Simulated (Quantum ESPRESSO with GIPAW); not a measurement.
# AlH₃O₃: which site gives which ¹H line

AlH₃O₃, monoclinic, space group Cm (No. 8). The magnetic shielding tensors come from a GIPAW calculation (PBEsol, Quantum ESPRESSO), after the atoms had been relaxed in the given cell. Shifts (zero: tetramethylsilane) follow from the shieldings by a line fitted to 11 measured values of other solids, which scatter about it by 0.6 ppm. The spectrum is drawn from the tensors for spinning at 30 kHz in 18.8 T, with lines 0.50 ppm wide; couplings between nuclei are left out.

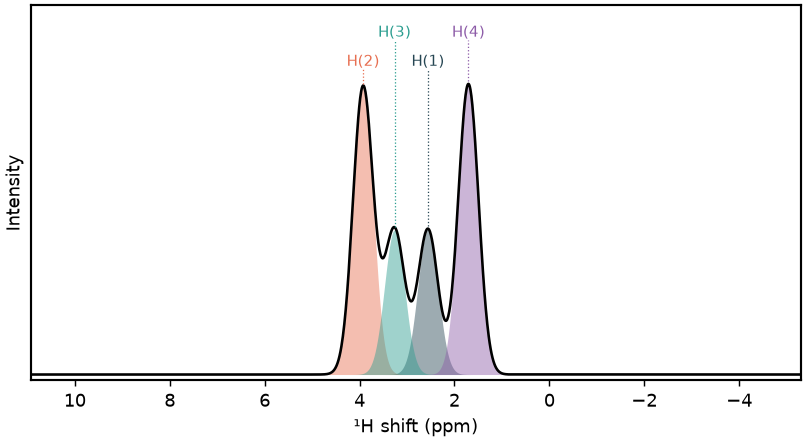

| site | neighbours | atoms in the computed cell | shift (ppm) |
| --- | --- | --- | --- |
| H(2) | one O at 0.99 Å, with a hydrogen bond to O at 1.93 Å | 2 | 3.93 |
| H(3) | one O at 0.99 Å, with a hydrogen bond to O at 2.11 Å | 1 | 3.26 |
| H(1) | one O at 0.98 Å | 1 | 2.56 |
| H(4) | one O at 0.98 Å | 2 | 1.71 |

Each line's area counts the atoms of its site, here 2 : 1 : 1 : 2 from left to right. The scale runs to the left, so the line farthest to the right belongs to the most shielded site, H(4). NMR of AlH₃O₃ has been measured on another structure (P2₁/c).

Wall times in the study that this comes from, which may hold more runs than are used here (PBEsol, AlH3O3, 14 atoms, k-mesh 4×4×4, cutoff 55 Ry), all on 4 MPI ranks of Arm Neoverse N1, shared host:

| program | run | wall time |
| --- | --- | --- |
| Quantum ESPRESSO's pw.x | SCF | 2.2 min |
| Quantum ESPRESSO's gipaw.x | NMR shieldings | 14 min |

Each time is that of one step. Some steps read the files of earlier runs, which need not all be listed here.

[This study's Quantum ESPRESSO runs used a patched development version (8.0dev).]
